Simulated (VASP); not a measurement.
# InAg₃: density of states

InAg₃ in the cubic space group Pm3̄m, a = 4.182 Å. Computed with r²SCAN in VASP (10 × 10 × 10 k-points). The cell was relaxed with r²SCAN. Zero is the Fermi level.

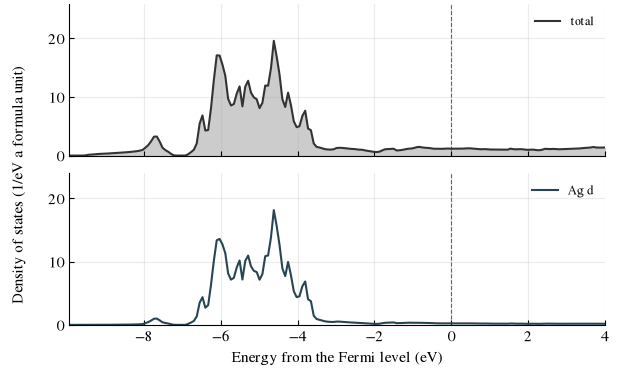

The density of states at the Fermi level is 1.2 per eV and formula unit. By $\gamma = \pi^2 k_B^2 N(E_F)/3$ this means an electronic heat capacity of 2.7 mJ/(mol K²) times the temperature, before electron–phonon coupling raises it. The filled states reach without a break from zero down to about −6.8 eV and hold 34 electrons a formula unit; taken together they are mostly Ag d (about 80 %). Of the uppermost eV alone Ag d makes up only about 20 %. Below them, between −9.4 and −7.3 eV, lie states for 2 electrons. The run's other about 9.9 electrons a formula unit lie deeper. The curves by orbital and the shares of the total count only what lies inside spheres round the atoms; the rest lies between them. No spin–orbit coupling is included, which for In changes the states noticeably.

Cost of the run (VASP, SCF and DOS, r2SCAN, InAg3, 4 atoms, k-mesh 10×10×10, cutoff 400 eV): 61 s of wall time on 4 MPI ranks of Intel Xeon 6975P-C (Granite Rapids), shared host.
